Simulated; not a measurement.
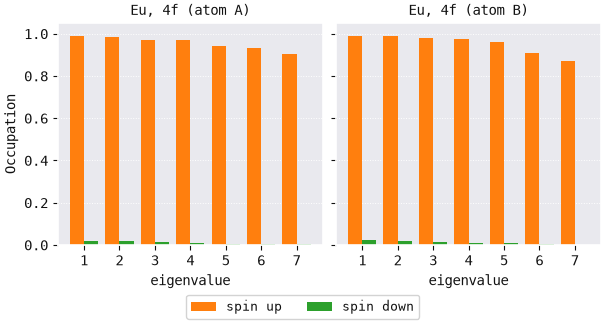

Eigenvalues of the local occupation matrix of the f shell, one panel for each unlike atom (Löwdin-orthogonalised atomic projectors).

Calculation on EuH₃Pd (amorphous cell), 15 atoms in the cell.

Method: DFT PBEsol, scalar-relativistic, plane waves, PAW, spin-polarised, 2×2×2 k mesh, 420 eV cutoff, Gaussian smearing of 0.05 eV.

**How many states of the shell are filled, counting eigenvalues over 0.6?**

Counting eigenvalues over 0.6 as filled, Eu (atom A) has 7 filled f states (f⁷), 7 up and 0 down; the eigenvalues sum to 6.8; Eu (atom B) has 7 filled f states (f⁷), 7 up and 0 down; the eigenvalues sum to 6.8.

The run may have settled in a state above the lowest, so this need not be the ground state. The atoms aren't at rest in this cell (largest force 0.8 eV/Å), so the relaxed material can differ. Spin-orbit coupling is left out, which matters for Eu. Open shells can settle in several states, and this one need not be the lowest.

The PBEsol single point behind this (15 atoms in its input) took 21 s of wall time on 8 threads of Arm Neoverse V2, with a peak memory of 1.1 GiB. The host was shared, and the program was a development build.
